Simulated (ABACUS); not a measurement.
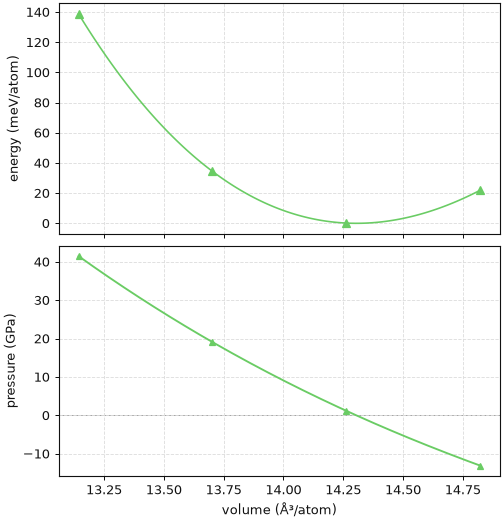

The plot gives the computed energy and pressure against volume for Os, space group P6_3/mmc (No. 194).

Cell as given: a = 2.734 Å, b = 2.734 Å, c = 4.320 Å, α = 90.00°, β = 90.00°, γ = 120.00°; 2 atoms.

Calculation (ABACUS 3.10.1): DFT in plane waves or numerical atomic orbitals with pseudopotentials, no spin polarisation; energies at scaled volumes of the given cell, shape and fractions fixed, counted from the fit's minimum, third-order Birch-Murnaghan fit. Level: PBE.

k mesh 10×10×6; occupations Fermi–Dirac; smearing width 0.05 eV; potentials unnamed-code NC PBE; wave cutoff 1361 eV; density cutoff 5442 eV; program settings basis TZDP.

Give the fitted equation-of-state parameters.

A third-order Birch–Murnaghan fit gives V0 = 14.30 Å³/atom, B0 = 402 GPa and B′ = 4.7.

Read off the course of the pressure.

It falls from 41.47 GPa at volume 13.14 Å³/atom to −13.08 GPa at 14.82 Å³/atom, and changes sign near 14.31 Å³/atom.

Caveats: home made orbitals; shape and atomic fractions are frozen while scaling, which makes layered, chain and framework solids too stiff.

Timing: 5 timed runs behind this (PBE equation of state; inputs of 2 atoms) needed 5.9 to 25 s of wall time each (median 6.3 s), on 4 MPI ranks of AMD EPYC 9R45 (Zen 5). Launch command: `OMP_NUM_THREADS=1 mpirun -np 4 abacus > log`. The hosts were shared, so the times are rough.
